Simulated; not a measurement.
**LiNbO2: density, localisation and related maps**

The calculation's input:

```
crystal:
  lattice:
    - [2.8703365695, 0.0, 0.0]
    - [-1.4351682847, 2.4857843866, 0.0]
    - [0.0, 0.0, 10.2233223496]
  atoms:
    - { symbol: Li, position: [0.0, 0.0, 0.0] }
    - { symbol: Li, position: [0.0, 0.0, 0.5] }
    - { symbol: Nb, position: [0.3333333333, 0.6666666667, 0.75] }
    - { symbol: Nb, position: [0.6666666667, 0.3333333333, 0.25] }
    - { symbol: O, position: [0.3333333333, 0.6666666667, 0.1221952688] }
    - { symbol: O, position: [0.6666666667, 0.3333333333, 0.6221952688] }
    - { symbol: O, position: [0.3333333333, 0.6666666667, 0.3778047312] }
    - { symbol: O, position: [0.6666666667, 0.3333333333, 0.8778047312] }
basis:
  ecutwfc: 520.0
kpoints:
  mp_grid: { grid: [12, 12, 4] }
hamiltonian:
  xc: lda
  pseudopotentials: { kind: paw, paw: { folder: soft_1 } }
scf:
  occupations: { method: gaussian, width: 0.05 }
output:
  forces: true
  stress: true
  eigenvalues: true
  write_density: true
  write_potential: true
  elf: true
  volumetric_format: npy
```

Command:

```sh
dft run input.yaml --threads 2 --pin off --max-ram 4096MiB --backend cpu --events-out ev --progress --plain --runs-dir out
```

Below, planes, directions and counts refer to the conventional cell (a = 2.87 Å, b = 2.87 Å, c = 10.22 Å, α = 90.00°, β = 90.00°, γ = 120.00°).

Space group P6₃/mmc; PAW files of the earlier set (soft_1).

The calculation used DFT LDA, scalar-relativistic, plane waves, PAW.

In a PAW calculation such maps are meaningful between the atoms, not at the nuclei.

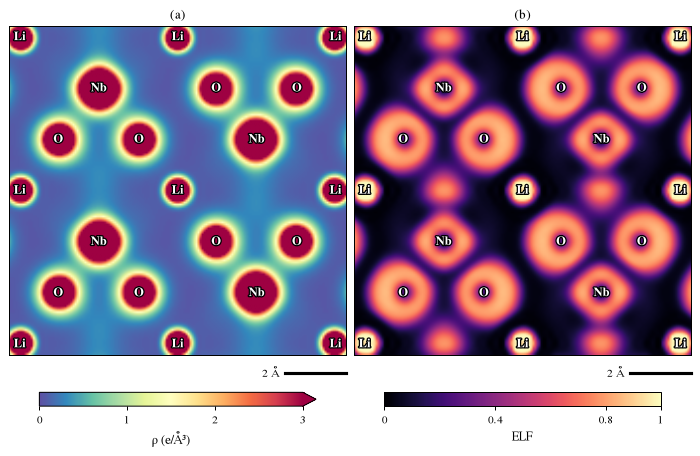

Figure 1. (a) valence electron density; (b) electron localisation function on the (110) plane of the conventional cell.

Read the bonding off the picture.

The plane passes through Li, Nb and O nuclei. Li–O (2.08 Å): the density is about 0.27 e/Å³ at the midpoint; the ELF peaks at about 0.85 in the valence shell of O, 0.6 Å from its nucleus, and falls to about 0 next to Li (a largely ionic contact). Nb–O (2.11 Å): the density is about 0.66 e/Å³ at the midpoint; the ELF peaks at about 0.80 in the valence shell of O, 0.6 Å from its nucleus, and drops to about 0.20 between the two atoms: no localised pair shows between them. Between the atoms the lowest density in this plane is 0.05 e/Å³. The ELF has a maximum of about 0.80 in the space between the atoms, on no atom or two-centre bond. The features right at Li and Nb lie inside the PAW spheres, where the map follows smoothed inner orbitals and isn't to be read closely.

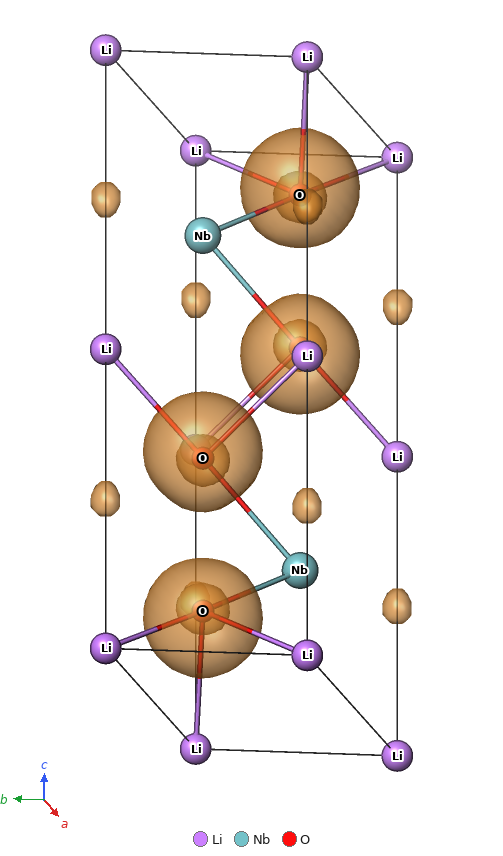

Figure 2. Isosurface of the electron localisation function at 0.7 (orange), seen at an oblique angle. Only the valence region is drawn (cores and ρ < 0.01 e/Å³ removed). Sticks mark near contacts.

Identify the bonds, lone pairs and shells in this picture.

The ELF exceeds this value in four regions wrapped around O (the valence shell of each) and two pockets between the atoms, centred on no nucleus (multi-centre or interstitial), counted in one cell of 8 atoms. Regions shared between cells count once.

Metal or insulator at this level of theory?

It is gapped, with a Kohn–Sham gap of 1.7 eV on the k-point mesh (the band edges may lie off the mesh, which would make the gap smaller).

Run time: the LDA single point behind this (8 atoms in its input) needed 13 s of wall time on 2 threads of Arm Neoverse N1, with a peak memory of 0.44 GiB. The host was shared with other jobs. The program was a development build.
